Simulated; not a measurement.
# Formation energy of H_i in GaP

An H interstitial, placed at a bond centre next to P (H_i) in GaP (F4̄3m), in a supercell of 54 atoms. The total energies were computed with r²SCAN. Formation energies are given with chemical potentials of the pure elements. Each straight piece belongs to one charge state, whose charge is the slope; dots mark the transition levels.

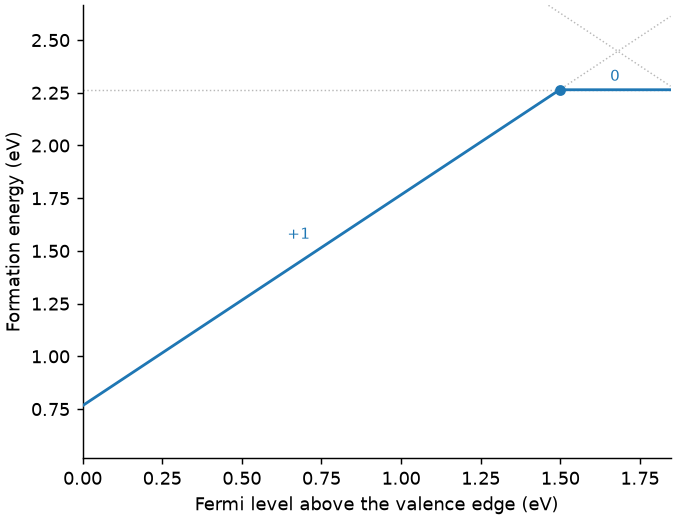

As the Fermi level rises through the gap, the lowest state goes +1 → 0. The transition level is ε(+1/0) = 1.50 eV above the valence edge. ε(0/−1) lies less than 0.2 eV outside the gap, too little to rule it out inside.

| charge state | formation energy at the valence edge (eV) | at the conduction edge (eV) |
| --- | --- | --- |
| +1 | 0.77 | 2.61 |
| 0 | 2.26 | 2.26 |
| −1 | 4.13 | 2.28 |

Charge states from +1 to −1 were run. Only this site was run; in some charge states another one may be lower. Charged states carry corrections for the periodic images and the potential's zero, of up to 0.17 eV. The gap is 1.85 eV in r²SCAN, as a rule still less than the measured one. H is taken from the pure element. If one of its compounds is more stable under these conditions, the defect costs more, by the same amount in every charge state.

Wall times in the study that this comes from, which may hold more runs than are used here, all on 4 threads of Arm Neoverse V1, shared host:

| run | level | formula | atoms | charge | k-mesh | cutoff | runs | wall time |
| --- | --- | --- | --- | --- | --- | --- | --- | --- |
| relaxation of atoms | r2SCAN | Ga27P27H | 55 | -1 | 2×2×2 | 500 eV | 1 | 17 min |
| relaxation of atoms | r2SCAN, spin-polarised | Ga27P27H | 55 | 0 | 2×2×2 | 500 eV | 1 | 30 min |
| relaxation of atoms | r2SCAN | Ga27P27H | 55 | +1 | 2×2×2 | 500 eV | 1 | 13 min |
| relaxation of atoms | r2SCAN, spin-polarised | Ga27P27H | 55 | -1 | 2×2×2 | 500 eV | 1 | 33 min |
| relaxation of atoms | r2SCAN | GaP | 2 | 0 | 6×6×6 | 500 eV | 1 | 2.5 s |
| SCF, from a saved state | r2SCAN | Ga27P27H | 55 | -1 | 2×2×2 | 500 eV | 1 | 1.7 min |
| SCF, from a saved state | r2SCAN, spin-polarised | Ga27P27H | 55 | 0 | 2×2×2 | 500 eV | 3 | 6.7 to 7.7 min each |
| SCF and fields at the nuclei, from a saved state | r2SCAN, spin-polarised | Ga27P27H | 55 | 0 | 2×2×2 | 500 eV | 1 | 3.9 min |
| SCF, from a saved state | r2SCAN | Ga27P27H | 55 | +1 | 2×2×2 | 500 eV | 1 | 1.8 min |
| SCF and fields at the nuclei, from a saved state | r2SCAN, spin-polarised | Ga27P27H | 55 | -1 | 2×2×2 | 500 eV | 1 | 3.6 min |
| SCF and bands | r2SCAN | GaP | 2 | 0 | 6×6×6 | 500 eV | 1 | 4 s |
| place-levels (post-processing) | r2SCAN | Ga27P27H | 55 | 0 | – | – | 1 | 0.52 s |

Each time is that of one step. Some steps read the files of earlier runs, which need not all be listed here.
